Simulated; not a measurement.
HBr: geometry relaxation

HBr, computed with RKS PBE0-D4/def2-TZVP.

Figures and captions count atoms from 1; the log counts them from 0 in places.

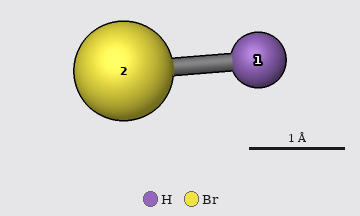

Figure 1. The starting structure (ball-and-stick view, seen at an oblique angle; atoms are numbered from 1 in the order of the input).

**Input**
```yaml
crystal:
  periodic: [false, false, false]
  atoms:
    - {symbol: H, position_ang: [-2.196051, 0.945053, 0.260154]}
    - {symbol: Br, position_ang: [-2.508183, 2.301980, -0.067743]}
basis:
  gaussian: {orbitals: def2-TZVP}
hamiltonian: {xc: pbe0, dispersion: d4}
relax: {f_tol: 0.005, max_steps: 200}
```

Hardware: 8 threads of Arm Neoverse V2, 23 GiB of memory available, shared host.

Run as:
```bash
dft run in.yaml --threads 8 --pin off --events-out ev --progress --plain --max-ram 19148MiB
```

**Output**
```
Functional definition: PBE0
  name "PBE0"
  cite "Adamo & Barone, J. Chem. Phys. 110, 6158 (1999) doi:10.1063/1.478522"
  cite "Perdew, Burke & Ernzerhof, Phys. Rev. Lett. 77, 3865 (1996) doi:10.1103/PhysRevLett.77.3865"
  parent pbe
  parameter a = 0.25
  parameter kappa = 0.804
  parameter beta = 0.06672455060314922
  exchange = (1 - a)*pbe_x(kappa = kappa, mu = beta*pi^2/3) + a*exact_x
  correlation = pbe_c(beta = beta)
457 factors; their error is unknown
mean field evaluation 1: about -70054.0281 eV, gradient 6.5e0 eV
mean field evaluation 2: about -70054.0929 eV, gradient 3.6e0 eV
mean field evaluation 4: about -70054.1312 eV, gradient 6.9e-2 eV
mean field evaluation 8: about -70054.5715 eV, gradient 5.2e-3 eV
mean field -70054.57152240 eV, -2574.4580187542 hartree, gradient 2.2e-5 eV, S^2 0.000000; 0 other end points of the search recorded, 0 dependent functions left out
the calculation of the forces begins
reference -70054.57153969 eV, -2574.4580193895 hartree; 18, 18 occupied and 36, 36 virtual orbitals, 457 factors
relax step   1: F+E_penalty+E_count = -70054.57704501 eV  Δ(F+E_penalty+E_count) = +0.000e0 eV  max|allowed force component| = 2.387e-1 eV/Å  Δτ_max = 0.0000 Å  (23 SCF iters, accepted)
these checks for a lower state are left out or cut short: starts, cluster_reference, orbital_swaps, neighbouring_geometries, increment
457 factors; their error is unknown
mean field evaluation 16: about -70054.1322 eV, gradient 3.2e-4 eV
mean field -70054.57274472 eV, -2574.4580636735 hartree, gradient 9.2e-6 eV, S^2 0.000000; 0 other end points of the search recorded, 0 dependent functions left out
the calculation of the forces begins
reference -70054.57276200 eV, -2574.4580643085 hartree; 18, 18 occupied and 36, 36 virtual orbitals, 457 factors
relax step   2: F+E_penalty+E_count = -70054.57826460 eV  Δ(F+E_penalty+E_count) = -1.220e-3 eV  max|allowed force component| = 4.146e-2 eV/Å  Δτ_max = 0.0041 Å  (28 SCF iters, accepted)
these checks for a lower state are left out or cut short: starts, cluster_reference, orbital_swaps, neighbouring_geometries, increment
457 factors; their error is unknown
mean field -70054.57278216 eV, -2574.4580650495 hartree, gradient 9.1e-6 eV, S^2 0.000000; 0 other end points of the search recorded, 0 dependent functions left out
the calculation of the forces begins
reference -70054.57279944 eV, -2574.4580656844 hartree; 18, 18 occupied and 36, 36 virtual orbitals, 457 factors
relax step   3: F+E_penalty+E_count = -70054.57830148 eV  Δ(F+E_penalty+E_count) = -3.688e-5 eV  max|allowed force component| = 3.506e-4 eV/Å  Δτ_max = 0.0008 Å  (29 SCF iters, accepted)
457 factors; their error is unknown
mean field evaluation 32: about -70054.1322 eV, gradient 1.2e-4 eV
```

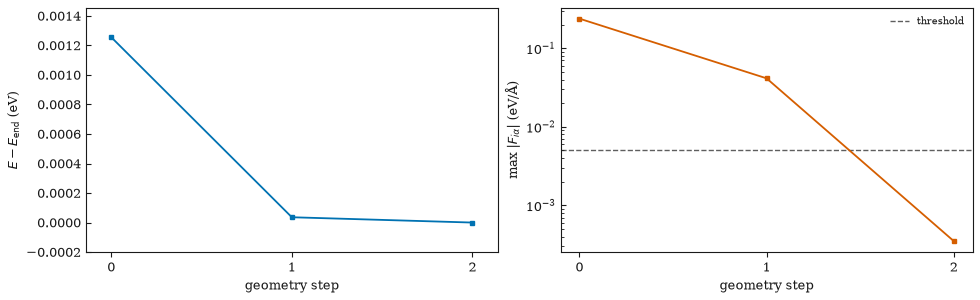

Figure 2. Progress of the relaxation, step by step (the first geometry is step 0 here and step 1 in the log). The largest moves after the best rigid fit, 0.005 Å, are those of H1 and Br2. Largest moves by element: H 0.005 Å, Br 0.005 Å. Distances before and after: H1–Br2 1.430 → 1.421 Å. The energy falls by 0.001 eV in 2 geometry steps. Largest force component: 0.24 eV/Å at the start, 0.00035 eV/Å at the end. (Atoms are counted from 1 in the order of the input.)

```
mean field -70054.57278216 eV, -2574.4580650495 hartree, gradient 9.1e-6 eV, S^2 0.000000; 1 other end points of the search recorded, 0 dependent functions left out
the calculation of the forces begins
reference -70054.57279944 eV, -2574.4580656844 hartree; 18, 18 occupied and 36, 36 virtual orbitals, 457 factors
Total energy: -70054.57831875 eV, -2574.4582685155 hartree
Atom 0 at    -2.197133     0.949757     0.259017 Å, force     0.000081    -0.000351     0.000085 eV/Å
Atom 1 at    -2.507101     2.297276    -0.066606 Å, force    -0.000081     0.000351    -0.000085 eV/Å
Dipole moment:     0.043278    -0.188143     0.045464 e Å
```

**Trajectory as extended XYZ (Å, eV, eV/Å), 3 frames, from step=1 to step=3**
```
2
Properties=species:S:1:pos:R:3:forces:R:3 step=1 energy=-70054.57704
H    -2.1961    0.9451    0.2602   -0.0549   0.2387  -0.0577
Br   -2.5082    2.3020   -0.0677    0.0549  -0.2387   0.0577
2
Properties=species:S:1:pos:R:3:forces:R:3 step=2 energy=-70054.57827
H    -2.1969    0.9490    0.2592   -0.0095   0.0415  -0.0100
Br   -2.5073    2.2981   -0.0668    0.0095  -0.0415   0.0100
2
Properties=species:S:1:pos:R:3:forces:R:3 step=3 energy=-70054.57830
H    -2.1971    0.9498    0.2590    0.0001  -0.0004   0.0001
Br   -2.5071    2.2973   -0.0666   -0.0001   0.0004  -0.0001
```

**Key numbers**

| quantity | value |
| --- | --- |
| outcome | converged |
| total energy | −70054.5783 eV |
| mean-field energy | −70054.5728 eV |
| dispersion energy | −0.0055 eV |
| SCF solution under orbital rotations | stable |
| largest force (length of the vector) at the end | under 0.001 eV/Å |
| dipole moment | 0.95 D |
| wall time | 0.65 s (CPU time 2.9 s) |
| peak memory | 0.55 GiB |
